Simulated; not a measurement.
# How the atoms sit in GaBi

GaBi in the cubic space group F4̄3m; a = 6.454 Å. This is the relaxed structure, by PBE.

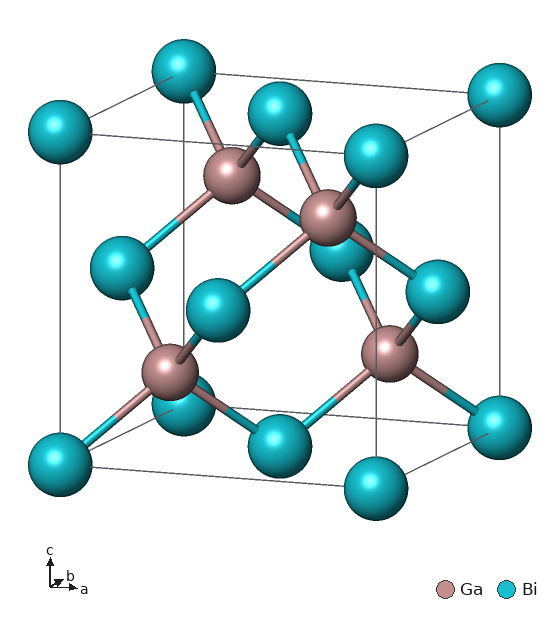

The picture shows more atoms than one cell owns: a corner is shared by eight cells, an edge by four and a face by two. That gives:

```
element        place  drawn  share of each  atoms
     Ga       inside      4              1      4
     Bi  at a corner      8            1/8      1
     Bi    on a face      6            1/2      3
```

So the cell holds 4 Ga and 4 Bi, which is four formula units of GaBi.

Its volume is 268.88 Å³ and the atoms in it weigh 1114.81 u, so the density is 1114.81 × 1.6605 / 268.88 = 6.88 g/cm³.

Whether GaBi takes this structure at room conditions isn't tested here.

Run time: 22 s on 1 thread of AMD EPYC 7R43 (Zen 3), shared host (cell relaxation, PBE, GaBi, 2 atoms, k-mesh 11×11×11, cutoff 420 eV).
